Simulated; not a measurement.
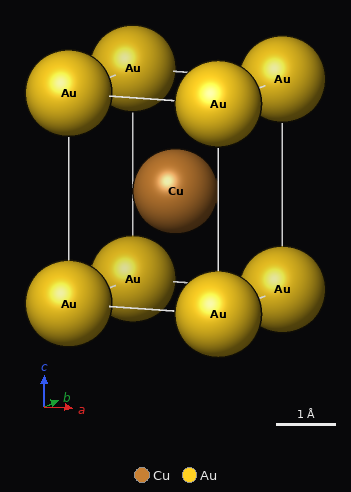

Fig. 1: The structure (spheres-only view of the cell of the calculation, seen slightly off an axis). An atom can appear more than once, as a periodic image.

## Single-point calculation, with input and output: CuAu

System: CuAu (P4/mmm, 2 atoms in the cell).
Method: DFT PBE, scalar-relativistic, plane waves, PAW, no spin polarisation.

The structure derives from an entry of the Crystallography Open Database. It belongs to a series of runs on one base structure; here: bands on a fine mesh, Fermi surface.

The program's output:
```
Engine: dft, aarch64-unknown-linux-gnu
Pseudopotentials: kind: paw
Pseudopotential: Cu, paw, valence charge 19, recommended cutoff 420 eV (normal), Cu.paw
Pseudopotential: Au, paw, valence charge 19, recommended cutoff 420 eV (normal), Au.paw
Functional definition: PBE
  parameter kappa = 0.804
  parameter beta = 0.06672455060314922
  exchange = pbe_x(kappa = kappa, mu = beta*pi^2/3)
  correlation = pbe_c(beta = beta)
Crystal: 2 atoms, lattice volume = 28.773 Å³
Basis set: ecut = 420 eV, 545 PW (Γ), exchange–correlation on 40×40×50 points (8 copies of the dense FFT grid, shifted against one another)
Bands: 23, of which v1, the nominal top of the filled ones, is band 19 counted from 1 (18 counted from 0)
Symmetry: 16 space group operations
Space group: P4/mmm (ITA 123), of the structure as read, at distance tolerance 3.1e-5 Å
k-points: 168 of 1440
Non-local potential: Cu, projectors of the file, l = 0: 3, l = 1: 2, l = 2: 3, l = 3: 1
Non-local potential: Au, projectors of the file, l = 0: 3, l = 1: 2, l = 2: 2, l = 3: 1
PAW form: soft (Blöchl's): semilocal exchange-correlation on the pseudo side does not see the compensation charge
PAW one-centre angular grid: Cu, 590 points (default); XC on 64 Gauss nodes
PAW one-centre angular grid: Au, 590 points (default); XC on 64 Gauss nodes
Initial density: superposition of atomic densities (neutral atoms: chi_scale 0, normalization atom), corrected by the library's trained network
Initial wavefunctions: pseudopotential atomic-orbital guess
Functional: x = pbe(κ = 0.804, μ = 0.2195149727645171), c = pbe(β = 0.06672455060314922)
SCF iter   1: F=—  HF=-19774.578232 eV  |F-HF|=—  |Δ(HF+E_count)|=         —  Δρ=2.44e-3  dr2=1.56e-3  ethr=1.77e-3  ⟨swp⟩=5.5  Hψ=14892  notcnv=0
preconditioner: auto → Kerker (q_TF=auto, 2.858 Å⁻¹)  [metal: Δε(μ)=0.037 eV  Ē_g=10.782 eV  σ=0.050 eV  W_gap=0.40  n_scr=14 (ndim 8)  ℏωp=32.5 eV  f_vac=0.000  D(μ)=0.55/eV (n_scr^D=2)]
SCF iter   2: F=—  HF=-19774.578608 eV  |F-HF|=—  |Δ(HF+E_count)|=   3.76e-4  Δρ=9.74e-4  dr2=2.92e-4  ethr=4.11e-6  ⟨swp⟩=2.0  Hψ=7550  notcnv=0
SCF iter   3: F=—  HF=-19774.578653 eV  |F-HF|=—  |Δ(HF+E_count)|=   4.49e-5  Δρ=4.95e-4  dr2=9.63e-5  ethr=7.68e-7  ⟨swp⟩=2.1  Hψ=5698  notcnv=0
SCF iter   4: F=—  HF=-19774.578663 eV  |F-HF|=—  |Δ(HF+E_count)|=   1.01e-5  Δρ=1.52e-4  dr2=5.25e-6  ethr=2.53e-7  ⟨swp⟩=1.8  Hψ=4490  notcnv=0
SCF iter   5: F=—  HF=-19774.578660 eV  |F-HF|=—  |Δ(HF+E_count)|=   2.52e-6  Δρ=3.15e-5  dr2=4.30e-7  ethr=1.38e-8  ⟨swp⟩=2.1  Hψ=5678  notcnv=0
SCF iter   6: F=—  HF=-19774.578659 eV  |F-HF|=—  |Δ(HF+E_count)|=   1.03e-6  Δρ=1.21e-5  dr2=8.21e-8  ethr=1.13e-9  ⟨swp⟩=2.0  Hψ=5069  notcnv=0
SCF iter   7: F=—  HF=-19774.578659 eV  |F-HF|=—  |Δ(HF+E_count)|=   9.90e-9  Δρ=5.22e-6  dr2=8.74e-9  ethr=2.16e-10  ⟨swp⟩=2.1  Hψ=5658  notcnv=0
SCF iter   8: F=—  HF=-19774.578659 eV  |F-HF|=—  |Δ(HF+E_count)|=  6.48e-10  Δρ=1.20e-6  dr2=5.13e-10  ethr=2.30e-11  ⟨swp⟩=2.0  Hψ=5532  notcnv=0
SCF iter   9: F=—  HF=-19774.578659 eV  |F-HF|=—  |Δ(HF+E_count)|=  1.53e-10  Δρ=3.13e-7  dr2=2.87e-11  ethr=1.35e-12  ⟨swp⟩=2.1  Hψ=6117  notcnv=0
SCF iter  10: F=-19774.578659 eV  HF=-19774.578659 eV  |F-HF|=0.00e0  |Δ(HF+E_count)|=  7.28e-12  Δρ=9.77e-8  dr2=1.90e-12  ethr=1.00e-12  ⟨swp⟩=5.6  Hψ=16542  notcnv=0
SCF 1 converged in 10 iterations: F = -19774.578659 eV  dr2 = 1.90e-12
  greatest PAW one-centre occupation: 1.000 electrons in one spin orbital (limit 2), on the Au atom at site 1 (counted from 0), in its partial waves of l = 0
```

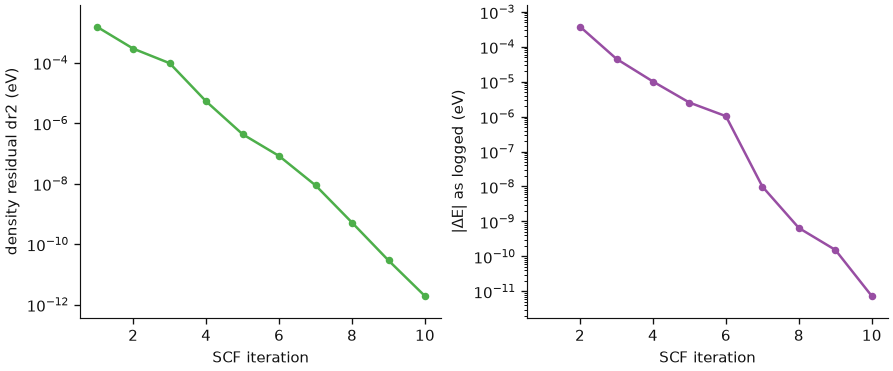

Fig. 2: Convergence of the self-consistent field: density residual dr2 and size of the energy change against the SCF iteration. The residual falls at every step.

```
NSCF: frozen V_eff on 702 k-points
SCF converged after 10 iterations
Free energy (F): -19774.578659 eV
Harris-Foulkes:  -19774.578659 eV  (|F-HF|=0.00e0)
Internal energy: -19774.577934 eV  (E = F + TS)
E sigma→0 (E₀):  -19774.578297 eV
Entropy (-TS):   -0.000725 eV (-0.363 meV/atom)
Fermi energy:    19.286700 eV
--- Per-component energies (eV) ---
  E_band       = -547.771808
  E_kinetic    = 905.058350
  E_local      = -5858.031766  (includes V_loc(G=0)·N_el)
  E_nonlocal   = 467.935059
  E_hartree    = 2574.414842
  E_xc         = -317.728647
  E_vxc        = -391.067505  (∫ρ·V_xc dr)
  E_paw        = -11373.289795  (= ΣΔE_a)
  E_vpaw       = -820.497253  (= ΣTr[D̂ρ^β])
  E_aug_tail   = 0.001630  (compensation charges beyond the density's cutoff)
  E_ewald      = -6172.937608
  E_smearing   = -0.000725  (= −TS)
  E_closure    = 0.000000  (closes the sum)
  Σ components = -19774.578659   (vs F -19774.578659, Δ=0.00e0)
--- Forces (eV/Å), atoms counted from 1 ---
  atom   1  Cu     0.00000000     0.00000000     0.00000000
  atom   2  Au    -0.00000000     0.00000000     0.00000000
  max |Σ_I F_I| component: 4.10e-29 eV/Å
--- Stress (GPa, compression-positive) ---
        7.523378       0.000000       0.000000
        0.000000       7.523378       0.000000
        0.000000       0.000000       5.149705
  P = ⅓ Tr σ = 6.7322 GPa (67.322 kbar)
--- Band table (eV; the first three rows and the last of 168) ---
  k-point 0: bands = ["-93.0241", "-86.5948", "-50.4203", "-50.3978", "-50.3978", "-38.0228", "-37.9593", "-37.9593", "9.3728", "12.5863", "12.7336", "15.1757", "15.1757", "16.2674", "16.4203", "17.1231", "17.5902", "17.8150", "17.8150", "21.3447", "27.4130", "29.3264", "29.3264"]
  k-point 1: bands = ["-93.0241", "-86.5948", "-50.4204", "-50.3978", "-50.3978", "-38.0234", "-37.9593", "-37.9593", "9.4967", "12.6092", "12.7760", "15.2007", "15.2007", "16.2875", "16.3854", "17.0879", "17.5672", "17.7352", "17.7352", "20.5844", "28.3606", "29.5671", "29.5671"]
  k-point 2: bands = ["-93.0241", "-86.5948", "-50.4204", "-50.3978", "-50.3978", "-38.0249", "-37.9593", "-37.9593", "9.8541", "12.6713", "12.8928", "15.2727", "15.2727", "16.2922", "16.3438", "16.9817", "17.5032", "17.5251", "17.5251", "19.0702", "30.2580", "30.2580", "30.4319"]
  k-point 167: bands = ["-93.0218", "-86.5820", "-50.4174", "-50.4150", "-50.4150", "-38.1082", "-38.1082", "-37.9990", "12.5854", "13.4694", "13.4694", "15.7229", "16.0516", "16.0516", "16.0828", "17.1134", "17.6441", "17.6576", "24.6490", "24.8270", "24.8270", "25.5745", "26.2269"]
--- Fermi surface from the table of eigenstates, both spin states counted (twice the sheets' area in a run without spin) ---
  How far the three rows differ hints at the mesh's error and does not bound it.
  reading                E - E_F (eV)   area (Å⁻²)  resistivity times mean free path along x, y, z (Ω·m²), under one mean free path over the surface
  by tetrahedra                0.0485       36.036  8.3652e-16  8.3652e-16  8.7304e-16
  by the states' slopes  not read: the table lacks a row of a band that the level cuts (widen output.eigenstates.e_range, raise output.eigenstates.top_band)
  on every second point        0.0956       31.883  1.0172e-15  1.0172e-15  8.6023e-16
```

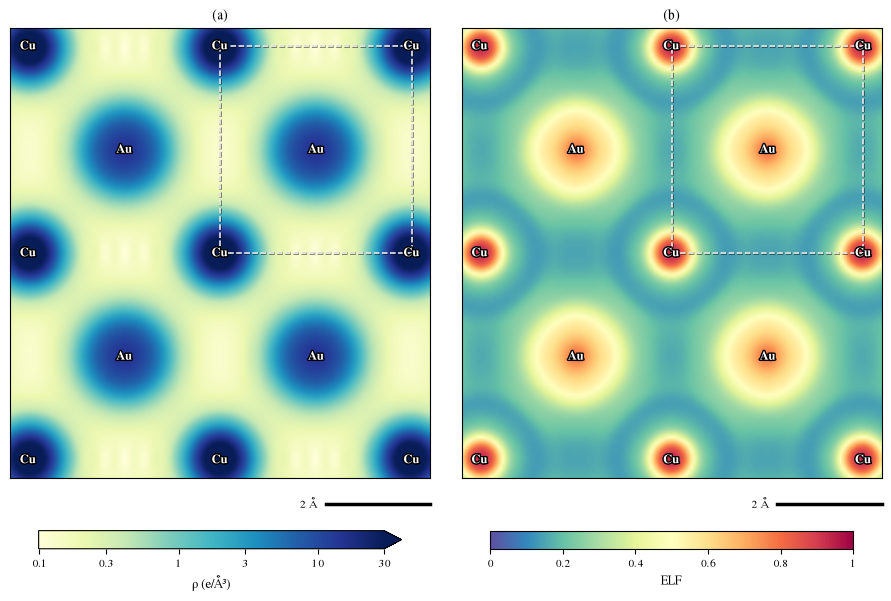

Fig. 3: (a) valence charge density (pseudo); (b) electron localisation function on the (110) plane of the conventional cell. Cu–Au (2.70 Å): ρ is about 0.3 e/Å³ halfway; the ELF is about 0.25 at the midpoint (no localised pair between them). Away from the nuclei the density in this plane falls to 0.1 e/Å³ at its lowest. The strong features right at Cu and Au lie inside the PAW spheres (semicore, d or f shells) and say nothing about bonding. Core electrons are frozen (PAW), so the fields are smoothed inside the atomic spheres.

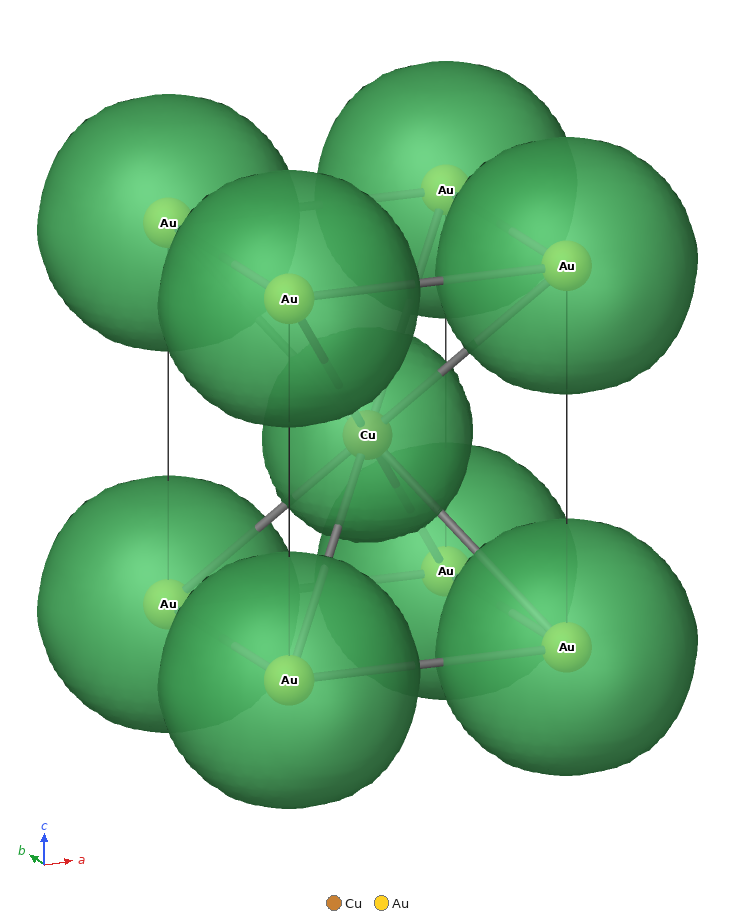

Fig. 4: Isosurface of the valence pseudo-density at 0.4 e/Å³ (green), seen slightly off an axis. Sticks mark near contacts. The outline is the cell set on symmetry axes. At this value the density breaks into separate islands; it holds about 90 % of the electrons treated as valence (semicore included). It is pinched off along the Cu–Au (2.70 Å), Cu–Cu (2.80 Å) and Au–Au (2.80 Å) contacts. On the grid the lowest density along these lines, outside the cores, is 0.28 e/Å³ (Cu–Au, 2.70 Å), 0.18 e/Å³ (Cu–Cu, 2.80 Å) and 0.33 e/Å³ (Au–Au, 2.80 Å).

The run was set up as follows.

Input file:
```yaml
crystal:
  lattice:
    - [2.8, 0.0, 0.0]
    - [0.0, 2.8, 0.0]
    - [0.0, 0.0, 3.67]
  atoms:
    - { symbol: Cu, position: [0.5, 0.5, 0.5] }
    - { symbol: Au, position: [0.0, 0.0, 0.0] }
basis:
  ecutwfc: 420
  ecutrho_ratio: 4
kpoints:
  mp_grid: { grid: [12, 12, 10] }
hamiltonian:
  xc: pbe
scf:
  occupations: { method: gaussian, width: 0.05 }
output:
  forces: true
  stress: true
  eigenvalues: true
  eigenstates:
    nscf_kmesh: { grid: [22, 22, 16] }
    de_dk: true
    e_range: [-2.5, 2.5]
  write_density: true
  write_potential: true
  elf: true
  volumetric_format: npy
```

Launch command:
```bash
dft run input.yaml --threads 4 --pin off --max-ram 9216MiB --backend cpu --events-out ev --progress --plain --runs-dir out
```

Summary:

| quantity | value |
| --- | --- |
| outcome | converged |
| space group (tolerance 0.01 Å) | P4/mmm (123) |
| electrons treated | 38 |
| free energy | −19774.5787 eV |
| Fermi energy | 19.287 eV |
| gap on the k-point mesh | none (metallic) |
| pressure | 6.73 GPa |
| largest force (length of the vector) | under 0.001 eV/Å |
| hardware | 4 threads of Arm Neoverse V1, 24 GiB of memory available, shared host |
| wall time | 6.7 s (CPU time 25 s) |
| peak memory | 0.56 GiB |

Spin–orbit coupling is left out, which matters for Au. The cell is under a pressure of 6.7 GPa at this level, so it is not at its equilibrium volume.
